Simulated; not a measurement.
# Phonons of Bi2Te3 (Tellurobismuthite, R-3m) against volume, part 2 of 2

Wanted: Grüneisen parameters and pressure coefficients of the modes of Bi2Te3 (Tellurobismuthite, R-3m).

DFT PBEsol+D3(BJ), scalar-relativistic, plane waves, PAW; PAW set soft_1.

So far, highest optical mode at the zone centre (no LO-TO term) (cm⁻¹): step 4 (zone-centre response at rest) 145; step 6 (volume ratio 1.06) 138.

## Step 8: Modes of this member: 0.92 times the volume at rest

The zone-centre modes follow for 0.92 times the volume at rest.

The input, input.yaml:

```yaml
crystal:
  lattice:
    - [2.0919397871, 1.2077819992, 9.6656484391]
    - [-2.0919397871, 1.2077819992, 9.6656484391]
    - [0.0, -2.4155639985, 9.6656484391]
  atoms:
    - { symbol: Te, position: [1.0, 0.0, 0.0] }
    - { symbol: Te, position: [0.2049562459, 0.2049562459, 0.2049562459] }
    - { symbol: Te, position: [0.7950437541, 0.7950437541, 0.7950437541] }
    - { symbol: Bi, position: [0.401207517, 0.401207517, 0.401207517] }
    - { symbol: Bi, position: [0.598792483, 0.598792483, 0.598792483] }
kpoints:
  mp_grid: { grid: [9, 9, 9] }
hamiltonian:
  xc: pbesol
  dispersion: d3bj
  pseudopotentials: { kind: paw, paw: { folder: soft_1 }, xc_functional: pbe }
scf:
  occupations: { method: gaussian, width: 0.01 }
output:
  eigenvalues: true
phonons:
  method: dfpt
```

The run is started by

```console
dft run input.yaml --threads 8 --pin off --max-ram 16384MiB --backend cpu --events-out ev --progress --plain --runs-dir out
```

Run time: 6.2 min. Hardware: 8 threads of Arm Neoverse V1, shared host; peak memory 4.6 GiB.

This step gave:

| Property | Result |
| --- | --- |
| sum-rule residual before enforcement | 1.92e-4 eV/Å² |
| highest optical mode at the zone centre (no LO-TO term) | 159.5 cm⁻¹ |
| lowest optical zone-centre mode | 54.85 cm⁻¹ |

Without the LO-TO term. Patterns of degenerate modes are one choice out of their space. Modes at Γ, with each element's share of the kinetic energy:

```tsv
mode	frequency (cm⁻¹)	symmetry	Te %	Bi %
1	0.0	acoustic	48	52
2	0.0	acoustic	48	52
3	0.0	acoustic	48	52
4	54.9	Eg	24	76
5	54.9	Eg	24	76
6	86.0	A1g	37	63
7	93.7	Eu	55	45
8	93.7	Eu	55	45
9	109.7	Eu	97	3
10	109.7	Eu	97	3
11	121.5	A2u	93	7
12	130.8	Eg	76	24
13	130.8	Eg	76	24
14	142.0	A2u	59	41
15	159.5	A1g	63	37
```

Without the LO-TO term the lowest optical mode is real, 54.9 cm⁻¹, and the highest lies at 159.5 cm⁻¹.

Between step 4 and this run (volume ratio 0.92) the value for the highest optical mode at the zone centre (no LO-TO term) moves from 145 cm⁻¹ to 160 cm⁻¹ (+10 %).

## Step 9: All members side by side

The members are set side by side, also those not shown above.

Each row is one cell with its response, relaxed at fixed volume as far as symmetry leaves anything free; energies are extrapolated to zero smearing, and E0 is that at rest; members with a gap under 0.05 eV are left out; shape and atoms are relaxed in each cell where symmetry leaves them free; all runs use 9×9×9 k points and Gaussian smearing of 0.01 eV. State of the crystal along the series:

```tsv
volume ratio	V (Å³/atom)	pressure (GPa)	E - E0 (meV/atom)	first cell vector (Å)	third cell vector (Å)	gap on mesh (eV)
0.92	29.31	5.072	36.92	9.963	9.963	0.1924
0.94	29.94	3.557	19.82	10.01	10.01	0.1874
0.96	30.58	2.214	8.399	10.06	10.06	0.1825
0.98	31.22	1.032	1.996	10.12	10.12	0.1796
0.99	31.54	0.4962	0.4855	10.15	10.15	0.1787
1	31.85	-0.002631	0	10.18	10.18	0.1795
1.02	32.49	-0.8923	1.823	10.26	10.26	0.1846
1.04	33.13	-1.643	6.91	10.34	10.34	0.1977
1.06	33.77	-2.248	14.69	10.44	10.44	0.2234
```

Each mode is tracked from rest by its pattern, and modes that stay within 0.3 cm⁻¹ of each other stand once; members with a gap under 0.05 eV are left out; shape and atoms are relaxed in each cell where symmetry leaves them free; all runs use 9×9×9 k points and Gaussian smearing of 0.01 eV. Optical modes along the series:

```tsv
V (Å³/atom)	mode 4 Eg (cm⁻¹)	mode 6 A1g (cm⁻¹)	mode 7 Eu (cm⁻¹)	mode 9 Eu (cm⁻¹)	mode 11 A2u (cm⁻¹)	mode 12 Eg (cm⁻¹)	mode 14 A2u (cm⁻¹)	mode 15 A1g (cm⁻¹)
29.31	54.85	85.97	93.72	109.7	121.5	130.8	142	159.5
29.94	52.58	82.07	89.61	107.9	117.7	127.3	139.2	155.3
30.58	50.32	78.2	85.54	106.2	114.2	123.9	136.6	151.4
31.22	48.1	74.37	81.59	104.6	111.1	120.6	134.3	147.9
31.54	47.03	72.49	79.66	103.8	109.7	119	133.2	146.3
31.85	45.95	70.6	77.79	103	108.3	117.4	132.2	144.8
32.49	43.87	66.87	74.31	101.6	106.1	114.4	130.5	142.1
33.13	41.91	63.24	71.19	100.4	104.4	111.7	129.1	139.9
33.77	40.11	59.79	68.64	99.34	103.3	109.2	128.2	138.2
```

From cubic fits (parabolas where under five rows exist) of ln ω and P against ln V through the rows within about 4 % of rest: γ = −d ln ω / d ln V and dω/dP = γ ω / B. Slopes at rest:

```tsv
mode	fitted frequency at rest (cm⁻¹)	Grüneisen parameter γ	dω/dP (cm⁻¹/GPa)
mode 4 Eg	45.9	2.31	2.21
mode 6 A1g	70.6	2.66	3.91
mode 7 Eu	77.8	2.35	3.8
mode 9 Eu	103	0.72	1.54
mode 11 A2u	108.4	1.16	2.61
mode 12 Eg	117.4	1.31	3.2
mode 14 A2u	132.2	0.72	1.97
mode 15 A1g	144.8	1	3.03
```

## Step 10: Summary of results

- members: 9
- highest optical mode at the zone centre (no LO-TO term), at rest: 144.8 cm⁻¹
- bulk modulus at rest: 48.1 GPa
- mode 11 A2u, γ: 1.16
- mode 12 Eg, γ: 1.31
- mode 14 A2u, γ: 0.72
- mode 15 A1g, γ: 1.00

**Reading.** The series spans -2.2 to 5.1 GPa, and the slope at rest gives a bulk modulus of 48 GPa. Among the modes in the table of slopes γ runs from 0.72 (mode 9 Eu) to 2.66 (mode 6 A1g). One k mesh and one cutoff serve the ground states and modes of all volumes. At volume ratio 0.9 the gap on the mesh is under 0.05 eV, where mesh and smearing no longer suit, so this member is left out. These are harmonic frequencies at zero temperature: anharmonic shifts, linewidths and thermal expansion are left out. Spin-orbit coupling is left out, which can matter for the heavy elements here. In the phonons the program holds the C6 weights of the dispersion term fixed, leaving out their change with coordination. The PAW files were made for PBE; the program adapts parts of them to the functional of the run, but their partial waves stay those of PBE, an approximation that was not tested in this session. Only the zone centre was solved, so an instability at another wavevector cannot show here.

Calculation against experiment:

```
                                         quantity  measured  PBEsol+D3(BJ), PAW; PAW set soft_1
                           lattice constant a (Å)     4.383                      4.316 (-1.5 %)
                           lattice constant c (Å)    30.487                     29.621 (-2.8 %)
                      Raman mode, Eg (low) (cm⁻¹)      35.8                        46 (+28.4 %)
                     Raman mode, A1g (low) (cm⁻¹)      62.5                        71 (+13.0 %)
                     Raman mode, Eg (high) (cm⁻¹)       103                       117 (+14.0 %)
                    Raman mode, A1g (high) (cm⁻¹)       134                        145 (+8.1 %)
infrared mode, Eu infrared-active phonon … (cm⁻¹)        57                        78 (+37.2 %)
```

Measured values from pmc:4431390 (2015), arxiv:1811.12168 (2018) and arxiv:1905.01429 (2019).

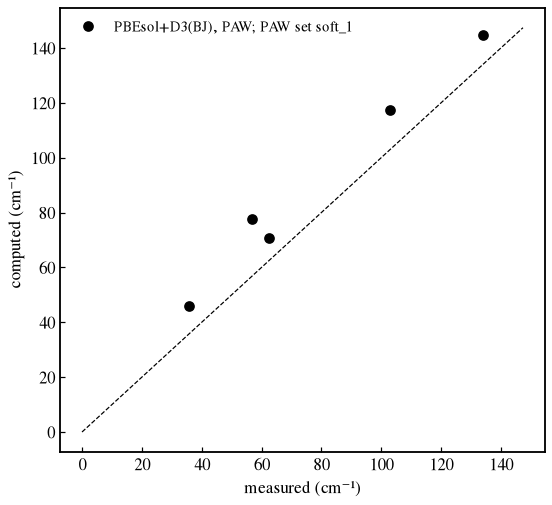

Computed against measured frequencies; the dashed line marks agreement.

**Verdict.** Measured modes were matched to the nearest mode of that symmetry; at PBEsol+D3(BJ), PAW; PAW set soft_1, 5 of them have a partner, and the computed frequencies miss them by 20.1 % on average (mean signed +20.1 %), which is a clear miss. The lattice constant a is off by -1.5 %: a clear miss. The lattice constant c is off by -2.8 %: a clear miss. The grades are ours: good and fair within 0.7 and 1.5 % for the lattice constant a, 0.8 and 2 % for the lattice constant c, 3 and 7 % for the Raman mode and 3 and 7 % for the infrared mode. Zero-point motion and thermal expansion (measured at up to 300 K) are not in the computed lattice constants, Raman mode and infrared mode.

[Logs are printed without paths, hosts, clocks, repeated set-up lines and the standing remarks that a program may print on its own settings, such as how far it seeks lower states.]

[Hosts, paths, dates, database ids (printed as entryN), source tags and the programs' standing remarks are cut or masked in the printed files.]
